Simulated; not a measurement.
# O vacancy in Y₆WO₁₂: how the atoms around it move

An O vacancy in Y₆WO₁₂, a crystal with space group R3̄: charge state +2, in a supercell of 56 atoms. The atoms were relaxed with PBEsol.

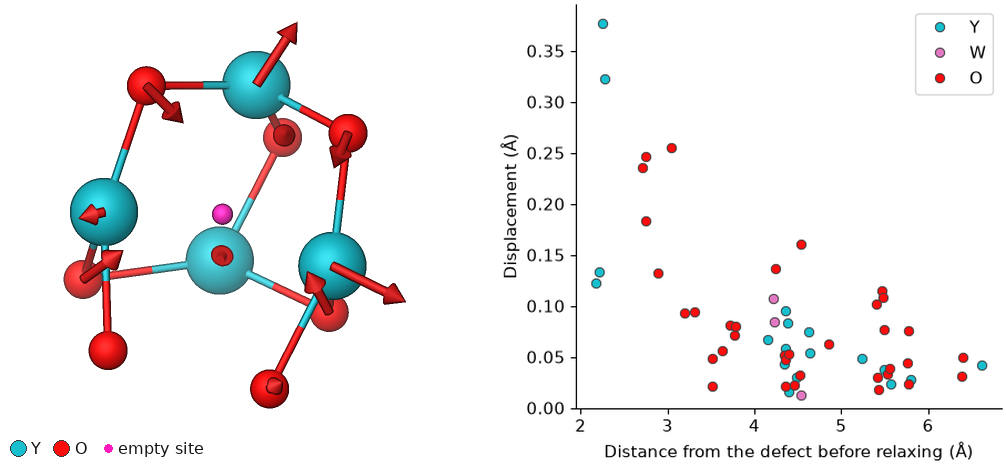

Left: the surroundings of the defect before relaxing, with arrows 4 times as long as the displacements. Right: how far each atom moves.

The nearest neighbours of the empty site are four Y. Their distance from it grows from 2.23 to 2.45 Å on average. Three O from farther out come as near as that, 2.49–2.60 Å away. The largest displacement is 0.38 Å; beyond 4.6 Å, half the shortest distance between a defect and its periodic image, no atom moves by more than 0.12 Å.

The run (relaxation of atoms, PBEsol, Y18W3O35, 56 atoms, charge +2, k-mesh 1×1×1, cutoff 420 eV) took 51 s on 4 threads of Arm Neoverse V2, shared host.
